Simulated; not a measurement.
Geometry relaxation of Zr$_{16}$O$_{31}$F (charge −1) (part 1 of 5)

Zr$_{16}$O$_{31}$F (defect cell, 48 atoms in the cell, total charge −1), computed with DFT PBE, scalar-relativistic, plane waves, PAW, no spin polarisation.

The structure derives from a Materials Project entry. It belongs to a series of runs on one base structure; here: F on a O site (a), charge -1, atoms relaxed at the host's cell.

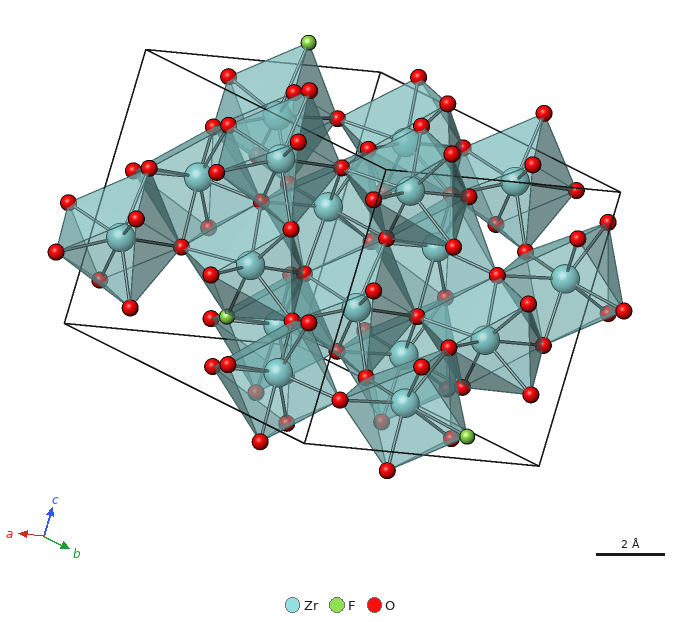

Fig. 1: The input geometry (polyhedral view of the cell of the calculation, seen at an oblique angle; polyhedra are completed across the faces of the cell). An atom can appear more than once, as a periodic image.

Results in brief

- outcome: converged
- electrons treated: 386
- free energy: −85408.1125 eV
- Fermi energy: 14.315 eV
- gap on the k-point mesh: 0.74 eV
- final volume: 556.72 Å³
- largest force (length of the vector) at the end: 0.023 eV/Å
- hardware: 4 threads of Intel Xeon @ 2.50GHz (Skylake/Cascade Lake), 12 GiB of memory available, shared host
- wall time: 11 min (CPU time 43 min)
- peak memory: 2.7 GiB

Notes

The cell is charged and computed with a neutralising background, so its energy and pressure depend on the cell and aren't those of a real crystal.

Input file
```yaml
crystal:
  lattice:
    - [5.3237934916, -5.0980965199, -5.1279674169]
    - [-5.3237934916, -5.0980965199, 5.1279674169]
    - [-5.3237934916, 5.0980965199, -5.1279674169]
  atoms:
    - { symbol: Zr, position: [0.2400364534, 0.1118663585, 0.106002291] }
    - { symbol: Zr, position: [0.7566559796, 0.115928387, 0.6054248504] }
    - { symbol: Zr, position: [0.7573671369, 0.6163273852, 0.1101098578] }
    - { symbol: Zr, position: [0.2576918412, 0.6173454396, 0.6101548777] }
    - { symbol: Zr, position: [0.491308841, 0.1030114113, 0.8449485592] }
    - { symbol: Zr, position: [0.9887042511, 0.1021917765, 0.3595195511] }
    - { symbol: Zr, position: [0.9955773842, 0.6021005099, 0.8647571083] }
    - { symbol: Zr, position: [0.4935166629, 0.5986699, 0.3620334891] }
    - { symbol: Zr, position: [0.7384873609, 0.8824136265, 0.8917584419] }
    - { symbol: Zr, position: [0.2393730815, 0.8784108885, 0.3867249684] }
    - { symbol: Zr, position: [0.2419611113, 0.379711469, 0.8903410531] }
    - { symbol: Zr, position: [0.7544319854, 0.3974399621, 0.4063781165] }
    - { symbol: Zr, position: [0.5032846164, 0.8862355963, 0.1385692684] }
    - { symbol: Zr, position: [0.0090658671, 0.900564355, 0.639245565] }
    - { symbol: Zr, position: [0.0094399498, 0.398349829, 0.141119612] }
    - { symbol: Zr, position: [0.5104720373, 0.40267571, 0.6423667041] }
    - { symbol: F, position: [0.5194466476, 0.1621909196, 0.1357048165] }
    - { symbol: O, position: [0.0170303986, 0.1549499001, 0.6328752379] }
    - { symbol: O, position: [0.0156629741, 0.6512039401, 0.1336897599] }
    - { symbol: O, position: [0.5162209284, 0.6532929898, 0.6363036161] }
    - { symbol: O, position: [0.2357161425, 0.858438338, 0.0186458927] }
    - { symbol: O, position: [0.7302867405, 0.8500601862, 0.5135348075] }
    - { symbol: O, position: [0.7303262407, 0.3481926795, 0.0174239786] }
    - { symbol: O, position: [0.2303571089, 0.3498733115, 0.5157265915] }
    - { symbol: O, position: [0.6618348895, 0.032613469, 0.7593787471] }
    - { symbol: O, position: [0.1544145808, 0.0283685861, 0.2600720475] }
    - { symbol: O, position: [0.1742737007, 0.5416578059, 0.7746721418] }
    - { symbol: O, position: [0.6700019787, 0.534620274, 0.2710749631] }
    - { symbol: O, position: [0.4851434547, 0.8792446677, 0.8903933942] }
    - { symbol: O, position: [0.9796834646, 0.8676484431, 0.3843097719] }
    - { symbol: O, position: [0.9825425188, 0.3666585447, 0.8854566638] }
    - { symbol: O, position: [0.479286932, 0.3613071457, 0.3827188081] }
    - { symbol: O, position: [0.4787583181, 0.9641201605, 0.376581066] }
    - { symbol: O, position: [0.9765361555, 0.9666711918, 0.877194796] }
    - { symbol: O, position: [0.9836381705, 0.4648101365, 0.3819060307] }
    - { symbol: O, position: [0.4816059324, 0.4607165233, 0.880237496] }
    - { symbol: O, position: [0.72729675, 0.8434440357, 0.1122817908] }
    - { symbol: O, position: [0.2300986124, 0.8444062161, 0.6088803027] }
    - { symbol: O, position: [0.2313265634, 0.3462844324, 0.1136946938] }
    - { symbol: O, position: [0.7347320674, 0.3509743874, 0.6198116754] }
    - { symbol: O, position: [0.9160647233, 0.1486596383, 0.1287121065] }
    - { symbol: O, position: [0.4120405419, 0.1472064068, 0.6222807119] }
    - { symbol: O, position: [0.4199368826, 0.6455000042, 0.1327160057] }
    - { symbol: O, position: [0.9234515673, 0.6531391028, 0.6364924717] }
    - { symbol: O, position: [0.7599326101, 0.1323004447, 0.3567061413] }
    - { symbol: O, position: [0.268617801, 0.1299317957, 0.8648273883] }
    - { symbol: O, position: [0.2684669554, 0.6317789732, 0.3622628814] }
    - { symbol: O, position: [0.7698851662, 0.6364927451, 0.8659709699] }
  host:
    lattice:
      - [5.3237934916, 0.0, 0.0]
      - [0.0, 5.0980965199, 0.0]
      - [0.0, 0.0, 5.1279674169]
    atoms:
      - { symbol: Zr, position: [0.0306040079, 0.7342354961, 0.7499000127] }
      - { symbol: Zr, position: [0.5306040079, 0.2657645039, 0.7499000127] }
      - { symbol: Zr, position: [0.9693959921, 0.2657645039, 0.2499000127] }
      - { symbol: Zr, position: [0.4693959921, 0.7342354961, 0.2499000127] }
      - { symbol: O, position: [0.2260007992, 0.4653950586, 0.501494449] }
      - { symbol: O, position: [0.3644645898, 0.9349556116, 0.6046065283] }
      - { symbol: O, position: [0.8644645898, 0.0650443884, 0.6046065283] }
      - { symbol: O, position: [0.7260007992, 0.5346049414, 0.501494449] }
      - { symbol: O, position: [0.1355354102, 0.9349556116, 0.1046065283] }
      - { symbol: O, position: [0.7739992008, 0.5346049414, 0.001494449] }
      - { symbol: O, position: [0.6355354102, 0.0650443884, 0.1046065283] }
      - { symbol: O, position: [0.2739992008, 0.4653950586, 0.001494449] }
total_charge: -1
basis:
  ecutwfc: 420
  xc_grid: 2
kpoints:
  mp_grid: { grid: [2, 2, 2], shift: [0.5, 0.5, 0.5] }
hamiltonian:
  xc: pbe
scf:
  occupations: { method: gaussian, width: 0.01 }
output:
  forces: true
  stress: false
  eigenvalues: true
  charged_corrections:
    defect_position: [0.51655525, 0.15430207, 0.13625238]
    epsilon: [[24.1194, 0.0, 0.0], [0.0, 32.312, 0.0], [0.0, 0.0, 30.5093]]
  write_density: true
  write_potential: true
  elf: true
  volumetric_format: npy
relax:
  adjacent_minimum: "off"
  f_tol: 0.025
  max_steps: 45
```

Command:
```bash
dft run input.yaml --threads 4 --pin off --max-ram 10240MiB --backend cpu --events-out ev --progress --plain --runs-dir out
```

The program's output
```
Engine: dft, x86_64-unknown-linux-gnu
Pseudopotentials: kind: paw
Pseudopotential: Zr, paw, valence charge 12, recommended cutoff 420 eV (normal), Zr.paw
Pseudopotential: F, paw, valence charge 7, recommended cutoff 420 eV (normal), F.paw
Pseudopotential: O, paw, valence charge 6, recommended cutoff 420 eV (normal), O.paw
Functional definition: PBE
  parameter kappa = 0.804
  parameter beta = 0.06672455060314922
  exchange = pbe_x(kappa = kappa, mu = beta*pi^2/3)
  correlation = pbe_c(beta = beta)
Crystal: 48 atoms, lattice volume = 556.717 Å³
Basis set: ecut = 420 eV, 10829 PW (Γ), exchange–correlation on 128×128×128 points (8 copies of the dense FFT grid, shifted against one another)
Bands: 241, of which v1, the nominal top of the filled ones, is band 193 counted from 1 (192 counted from 0)
Symmetry: 1 space group operations
Space group: P1 (ITA 1), of the structure as read, at distance tolerance 8.2e-5 Å
k-points: 4 of 8 (time reversal used)
Non-local potential: Zr, projectors of the file, l = 0: 3, l = 1: 2, l = 2: 2, l = 3: 2
Non-local potential: F, projectors of the file, l = 0: 2, l = 1: 2, l = 2: 1
Non-local potential: O, projectors of the file, l = 0: 2, l = 1: 2, l = 2: 1
PAW form: soft (Blöchl's): semilocal exchange-correlation on the pseudo side does not see the compensation charge
PAW one-centre angular grid: Zr, 590 points (default); XC on 64 Gauss nodes
PAW one-centre angular grid: F, 110 points (default); XC on 64 Gauss nodes
PAW one-centre angular grid: O, 110 points (default); XC on 64 Gauss nodes
Initial density: superposition of atomic densities (neutral atoms scaled as one to the charged cell's electrons: chi_scale 0, normalization atom), corrected by the library's trained network
Initial wavefunctions: pseudopotential atomic-orbital guess
Functional: x = pbe(κ = 0.804, μ = 0.2195149727645171), c = pbe(β = 0.06672455060314922)
SCF iter   1: F=—  HF=-85407.945837 eV  |F-HF|=—  |Δ(HF+E_count)|=         —  Δρ=1.03e-2  dr2=6.10e-1  ethr=1.77e-3  ⟨swp⟩=5.5  Hψ=3449  notcnv=0  defer=116
preconditioner: auto → Kerker (q_TF=auto, 2.567 Å⁻¹)  [metal: Δε(μ)=0.006 eV  Ē_g=11.030 eV  σ=0.010 eV  W_gap=0.31  n_scr=156 (ndim 8)  ℏωp=25.2 eV  f_vac=0.006  D(μ)=58.43/eV (n_scr^D=790)]
SCF iter   2: F=—  HF=-85407.848891 eV  |F-HF|=—  |Δ(HF+E_count)|=   9.69e-2  Δρ=4.08e-3  dr2=1.42e-1  ethr=1.58e-4  ⟨swp⟩=2.0  Hψ=1530  notcnv=0  defer=162
preconditioner: auto → Resta (q_TF=auto, 2.567 Å⁻¹)  ε∞=6.2  [insulator: Δε(μ)=0.010 eV  Ē_g=11.079 eV  σ=0.010 eV  W_gap=0.52  n_scr=156 (ndim 8)  ℏωp=25.2 eV  f_vac=0.006  D(μ)=48.65/eV (n_scr^D=602)  ε∞_Penn≈6.2]
SCF iter   3: F=—  HF=-85407.833343 eV  |F-HF|=—  |Δ(HF+E_count)|=   1.55e-2  Δρ=1.26e-3  dr2=1.67e-2  ethr=3.68e-5  ⟨swp⟩=2.0  Hψ=1220  notcnv=0  defer=162
SCF iter   4: F=—  HF=-85407.831683 eV  |F-HF|=—  |Δ(HF+E_count)|=   1.66e-3  Δρ=2.82e-4  dr2=6.38e-4  ethr=4.33e-6  ⟨swp⟩=3.5  Hψ=1229  notcnv=0  defer=162
SCF iter   5: F=—  HF=-85407.830099 eV  |F-HF|=—  |Δ(HF+E_count)|=   1.58e-3  Δρ=1.08e-4  dr2=5.69e-5  ethr=1.65e-7  ⟨swp⟩=2.0  Hψ=1673  notcnv=0  defer=162
SCF iter   6: F=-85407.830099 eV  HF=-85407.830101 eV  |F-HF|=2.11e-6  |Δ(HF+E_count)|=   2.69e-6  Δρ=4.44e-5  dr2=7.63e-6  ethr=4.05e-9  ⟨swp⟩=17.0  Hψ=9350  notcnv=0
SCF 1 converged in 6 iterations: F = -85407.830099 eV  dr2 = 7.63e-6
  greatest PAW one-centre occupation: 0.995 electrons in one spin orbital (limit 2), on the Zr atom at site 12 (counted from 0), in its partial waves of l = 0
relax step   1: F+E_penalty+E_count = -85407.83009928 eV  Δ(F+E_penalty+E_count) = +0.000e0 eV  max|allowed force component| = 9.737e-2 eV/Å  Δτ_max = 0.0000 Å  (6 SCF iters, dr2 threshold 1.56e-5 eV, accepted)
Initial density: handed on by an earlier stage of this run
Initial wavefunctions: those handed on with the density
iter 1 solved again at ethr=2.80e-6 eV; its pass at ethr=3.10e-3 eV (dr2=1.08e-2 eV) is discarded
SCF iter   1: F=—  HF=-85407.842554 eV  |F-HF|=—  |Δ(HF+E_count)|=         —  Δρ=1.33e-3  dr2=1.09e-2  ethr=2.80e-6  ⟨swp⟩=2.0  Hψ=2517  notcnv=0  defer=162
preconditioner: auto → Kerker (q_TF=auto, 2.567 Å⁻¹)  [metal: Δε(μ)=0.009 eV  Ē_g=11.099 eV  σ=0.010 eV  W_gap=0.47  n_scr=156 (ndim 8)  ℏωp=25.2 eV  f_vac=0.004  D(μ)=49.41/eV (n_scr^D=610)]
SCF iter   2: F=—  HF=-85407.841468 eV  |F-HF|=—  |Δ(HF+E_count)|=   1.09e-3  Δρ=6.93e-4  dr2=2.88e-3  ethr=2.80e-6  ⟨swp⟩=2.0  Hψ=833  notcnv=0  defer=162
preconditioner: auto → Resta (q_TF=auto, 2.567 Å⁻¹)  ε∞=6.1  [insulator: Δε(μ)=0.011 eV  Ē_g=11.099 eV  σ=0.010 eV  W_gap=0.55  n_scr=156 (ndim 8)  ℏωp=25.2 eV  f_vac=0.004  D(μ)=44.92/eV (n_scr^D=538)  ε∞_Penn≈6.1]
SCF iter   3: F=—  HF=-85407.841169 eV  |F-HF|=—  |Δ(HF+E_count)|=   2.98e-4  Δρ=2.25e-4  dr2=3.78e-4  ethr=7.46e-7  ⟨swp⟩=2.0  Hψ=1225  notcnv=0  defer=162
SCF iter   4: F=—  HF=-85407.841128 eV  |F-HF|=—  |Δ(HF+E_count)|=   4.13e-5  Δρ=6.46e-5  dr2=3.36e-5  ethr=9.78e-8  ⟨swp⟩=2.0  Hψ=1191  notcnv=0  defer=162
SCF iter   5: F=—  HF=-85407.839480 eV  |F-HF|=—  |Δ(HF+E_count)|=   1.65e-3  Δρ=2.16e-5  dr2=2.42e-6  ethr=8.71e-9  ⟨swp⟩=2.0  Hψ=1307  notcnv=0  defer=162
SCF iter   6: F=—  HF=-85407.839481 eV  |F-HF|=—  |Δ(HF+E_count)|=   2.89e-7  Δρ=6.34e-6  dr2=2.14e-7  ethr=6.27e-10  ⟨swp⟩=2.0  Hψ=1315  notcnv=0  defer=162
SCF iter   7: F=-85407.839481 eV  HF=-85407.839481 eV  |F-HF|=4.63e-9  |Δ(HF+E_count)|=   7.08e-8  Δρ=2.37e-6  dr2=2.87e-8  ethr=2.59e-11  ⟨swp⟩=13.5  Hψ=6435  notcnv=0
SCF 2 converged in 7 iterations: F = -85407.839481 eV  dr2 = 2.87e-8
[... from here on the iterations of each SCF are left out, up to the last one ...]
relax step   2: F+E_penalty+E_count = -85407.83948057 eV  Δ(F+E_penalty+E_count) = -9.381e-3 eV  max|allowed force component| = 7.962e-2 eV/Å  Δτ_max = 0.0137 Å  (7 SCF iters, accepted)
[... from here on the SCF iterations and repeated set-up lines of each step are left out, up to the last step ...]
SCF 3 converged in 6 iterations: F = -85407.845222 eV  dr2 = 7.75e-8
relax step   3: F+E_penalty+E_count = -85407.84522202 eV  Δ(F+E_penalty+E_count) = -5.741e-3 eV  max|allowed force component| = 5.580e-2 eV/Å  Δτ_max = 0.0106 Å  (6 SCF iters, accepted)
SCF 4 converged in 7 iterations: F = -85407.848400 eV  dr2 = 5.03e-7
relax step   4: F+E_penalty+E_count = -85407.84839997 eV  Δ(F+E_penalty+E_count) = -3.178e-3 eV  max|allowed force component| = 3.733e-2 eV/Å  Δτ_max = 0.0149 Å  (7 SCF iters, dr2 threshold 1.53e-6 eV, accepted)
SCF 5 converged in 8 iterations: F = -85407.848785 eV  dr2 = 5.46e-8
relax step   5: F+E_penalty+E_count = -85407.84878538 eV  Δ(F+E_penalty+E_count) = -3.854e-4 eV  max|allowed force component| = 4.037e-2 eV/Å  Δτ_max = 0.0088 Å  (8 SCF iters, accepted)
SCF 6 converged in 6 iterations: F = -85407.851022 eV  dr2 = 2.01e-7
relax step   6: F+E_penalty+E_count = -85407.85102238 eV  Δ(F+E_penalty+E_count) = -2.237e-3 eV  max|allowed force component| = 6.897e-2 eV/Å  Δτ_max = 0.0169 Å  (6 SCF iters, dr2 threshold 7.30e-7 eV, accepted)
SCF 7 converged in 7 iterations: F = -85407.833596 eV  dr2 = 3.43e-6
relax step   7: F+E_penalty+E_count = -85407.83359556 eV  Δ(F+E_penalty+E_count) = +1.743e-2 eV  max|allowed force component| = 1.869e-1 eV/Å  Δτ_max = 0.0782 Å  (7 SCF iters, dr2 threshold 4.76e-6 eV, rejected (line search))
SCF 8 converged in 8 iterations: F = -85407.855012 eV  dr2 = 1.13e-8
relax step   8: F+E_penalty+E_count = -85407.85501181 eV  Δ(F+E_penalty+E_count) = -3.989e-3 eV  max|allowed force component| = 6.525e-2 eV/Å  Δτ_max = 0.0190 Å  (8 SCF iters, accepted)
SCF 9 converged in 6 iterations: F = -85407.850326 eV  dr2 = 1.55e-6
relax step   9: F+E_penalty+E_count = -85407.85032642 eV  Δ(F+E_penalty+E_count) = +4.685e-3 eV  max|allowed force component| = 1.521e-1 eV/Å  Δτ_max = 0.0768 Å  (6 SCF iters, dr2 threshold 3.81e-6 eV, rejected (line search))
SCF 10 converged in 9 iterations: F = -85407.862459 eV  dr2 = 3.39e-8
relax step  10: F+E_penalty+E_count = -85407.86245865 eV  Δ(F+E_penalty+E_count) = -7.447e-3 eV  max|allowed force component| = 9.031e-2 eV/Å  Δτ_max = 0.0304 Å  (9 SCF iters, accepted)
SCF 11 converged in 6 iterations: F = -85407.873575 eV  dr2 = 5.49e-7
relax step  11: F+E_penalty+E_count = -85407.87357473 eV  Δ(F+E_penalty+E_count) = -1.112e-2 eV  max|allowed force component| = 1.197e-1 eV/Å  Δτ_max = 0.0425 Å  (6 SCF iters, dr2 threshold 7.30e-6 eV, accepted)
SCF 12 converged in 6 iterations: F = -85407.884003 eV  dr2 = 8.12e-7
relax step  12: F+E_penalty+E_count = -85407.88400321 eV  Δ(F+E_penalty+E_count) = -1.043e-2 eV  max|allowed force component| = 1.840e-1 eV/Å  Δτ_max = 0.0421 Å  (6 SCF iters, dr2 threshold 1.43e-5 eV, accepted)
SCF 13 converged in 6 iterations: F = -85407.917642 eV  dr2 = 4.01e-6
relax step  13: F+E_penalty+E_count = -85407.91764230 eV  Δ(F+E_penalty+E_count) = -3.364e-2 eV  max|allowed force component| = 2.654e-1 eV/Å  Δτ_max = 0.0682 Å  (6 SCF iters, dr2 threshold 3.39e-5 eV, accepted)
SCF 14 converged in 6 iterations: F = -85407.921770 eV  dr2 = 3.00e-6
relax step  14: F+E_penalty+E_count = -85407.92176951 eV  Δ(F+E_penalty+E_count) = -4.127e-3 eV  max|allowed force component| = 4.872e-1 eV/Å  Δτ_max = 0.1087 Å  (6 SCF iters, dr2 threshold 7.04e-5 eV, accepted)
SCF 15 converged in 6 iterations: F = -85407.982033 eV  dr2 = 1.02e-6
relax step  15: F+E_penalty+E_count = -85407.98203265 eV  Δ(F+E_penalty+E_count) = -6.026e-2 eV  max|allowed force component| = 2.237e-1 eV/Å  Δτ_max = 0.0815 Å  (6 SCF iters, dr2 threshold 1.00e-4 eV, accepted)
SCF 16 converged in 6 iterations: F = -85408.002366 eV  dr2 = 1.50e-6
relax step  16: F+E_penalty+E_count = -85408.00236564 eV  Δ(F+E_penalty+E_count) = -2.033e-2 eV  max|allowed force component| = 5.119e-1 eV/Å  Δτ_max = 0.1165 Å  (6 SCF iters, dr2 threshold 1.06e-5 eV, accepted)
SCF 17 converged in 6 iterations: F = -85408.067097 eV  dr2 = 1.21e-7
relax step  17: F+E_penalty+E_count = -85408.06709715 eV  Δ(F+E_penalty+E_count) = -6.473e-2 eV  max|allowed force component| = 1.393e-1 eV/Å  Δτ_max = 0.0282 Å  (6 SCF iters, dr2 threshold 5.52e-5 eV, accepted)
SCF 18 converged in 6 iterations: F = -85408.080536 eV  dr2 = 3.27e-8
relax step  18: F+E_penalty+E_count = -85408.08053617 eV  Δ(F+E_penalty+E_count) = -1.344e-2 eV  max|allowed force component| = 1.034e-1 eV/Å  Δτ_max = 0.0311 Å  (6 SCF iters, dr2 threshold 1.44e-6 eV, accepted)
SCF 19 converged in 6 iterations: F = -85408.091199 eV  dr2 = 4.99e-8
relax step  19: F+E_penalty+E_count = -85408.09119860 eV  Δ(F+E_penalty+E_count) = -1.066e-2 eV  max|allowed force component| = 1.043e-1 eV/Å  Δτ_max = 0.0442 Å  (6 SCF iters, dr2 threshold 7.93e-7 eV, accepted)
SCF 20 converged in 6 iterations: F = -85408.098928 eV  dr2 = 6.06e-8
relax step  20: F+E_penalty+E_count = -85408.09892777 eV  Δ(F+E_penalty+E_count) = -7.729e-3 eV  max|allowed force component| = 8.691e-2 eV/Å  Δτ_max = 0.0553 Å  (6 SCF iters, dr2 threshold 5.99e-6 eV, accepted)
SCF 21 converged in 6 iterations: F = -85408.105191 eV  dr2 = 4.15e-8
relax step  21: F+E_penalty+E_count = -85408.10519054 eV  Δ(F+E_penalty+E_count) = -6.263e-3 eV  max|allowed force component| = 7.877e-2 eV/Å  Δτ_max = 0.0422 Å  (6 SCF iters, dr2 threshold 5.25e-6 eV, accepted)
SCF 22 converged in 6 iterations: F = -85408.109048 eV  dr2 = 1.48e-8
relax step  22: F+E_penalty+E_count = -85408.10904805 eV  Δ(F+E_penalty+E_count) = -3.858e-3 eV  max|allowed force component| = 6.149e-2 eV/Å  Δτ_max = 0.0191 Å  (6 SCF iters, dr2 threshold 4.31e-6 eV, accepted)
SCF 23 converged in 6 iterations: F = -85408.111342 eV  dr2 = 7.16e-9
relax step  23: F+E_penalty+E_count = -85408.11134179 eV  Δ(F+E_penalty+E_count) = -2.294e-3 eV  max|allowed force component| = 3.177e-2 eV/Å  Δτ_max = 0.0129 Å  (6 SCF iters, dr2 threshold 2.30e-6 eV, accepted)
SCF 24 converged in 6 iterations: F = -85408.112122 eV  dr2 = 6.16e-8
relax step  24: F+E_penalty+E_count = -85408.11212162 eV  Δ(F+E_penalty+E_count) = -7.798e-4 eV  max|allowed force component| = 3.411e-2 eV/Å  Δτ_max = 0.0084 Å  (6 SCF iters, accepted)
SCF iter   1: F=—  HF=-85408.114185 eV  |F-HF|=—  |Δ(HF+E_count)|=         —  Δρ=3.14e-4  dr2=4.17e-4  ethr=1.06e-6  ⟨swp⟩=2.2  Hψ=1684  notcnv=0  defer=165
preconditioner: auto → Resta (q_TF=auto, 2.567 Å⁻¹)  ε∞=4.2  [insulator: Δε(μ)=0.741 eV  Ē_g=16.581 eV  σ=0.010 eV  W_gap=1.00  n_scr=156 (ndim 8)  ℏωp=29.6 eV  f_vac=0.004  D(μ)=0.00/eV (n_scr^D=0)  ε∞_Penn≈4.2]
SCF iter   2: F=—  HF=-85408.114130 eV  |F-HF|=—  |Δ(HF+E_count)|=   5.48e-5  Δρ=1.53e-4  dr2=7.61e-5  ethr=1.08e-7  ⟨swp⟩=2.0  Hψ=1500  notcnv=0  defer=165
SCF iter   3: F=—  HF=-85408.112485 eV  |F-HF|=—  |Δ(HF+E_count)|=   1.64e-3  Δρ=7.08e-5  dr2=2.06e-5  ethr=1.97e-8  ⟨swp⟩=2.0  Hψ=1330  notcnv=0  defer=165
SCF iter   4: F=—  HF=-85408.112484 eV  |F-HF|=—  |Δ(HF+E_count)|=   1.65e-6  Δρ=1.62e-5  dr2=1.39e-6  ethr=5.33e-9  ⟨swp⟩=2.0  Hψ=1276  notcnv=0  defer=165
SCF iter   5: F=—  HF=-85408.112484 eV  |F-HF|=—  |Δ(HF+E_count)|=   7.84e-8  Δρ=5.79e-6  dr2=1.58e-7  ethr=3.60e-10  ⟨swp⟩=2.0  Hψ=1215  notcnv=0  defer=165
SCF iter   6: F=-85408.112484 eV  HF=-85408.112484 eV  |F-HF|=2.84e-9  |Δ(HF+E_count)|=   4.72e-8  Δρ=2.08e-6  dr2=2.00e-8  ethr=2.59e-11  ⟨swp⟩=11.5  Hψ=6154  notcnv=0
SCF 25 converged in 6 iterations: F = -85408.112484 eV  dr2 = 2.00e-8
relax step  25: F+E_penalty+E_count = -85408.11248372 eV  Δ(F+E_penalty+E_count) = -3.621e-4 eV  max|allowed force component| = 2.124e-2 eV/Å  Δτ_max = 0.0049 Å  (6 SCF iters, accepted)
```

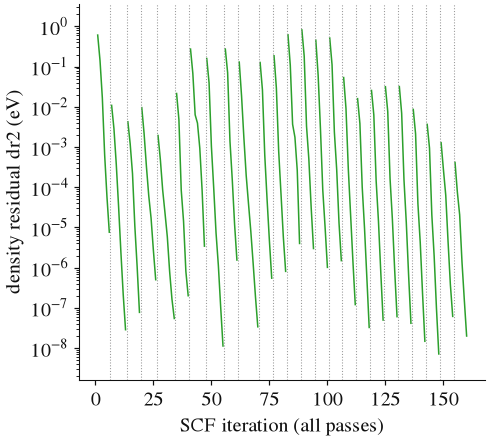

Fig. 2: Convergence of the self-consistent field: density residual dr2 against the SCF iteration. The dotted lines part the SCF passes of the relaxation: geometry steps, rejected trials and re-solves on a re-selected basis. The 25 passes take 6 to 9 iterations each, 160 in all.
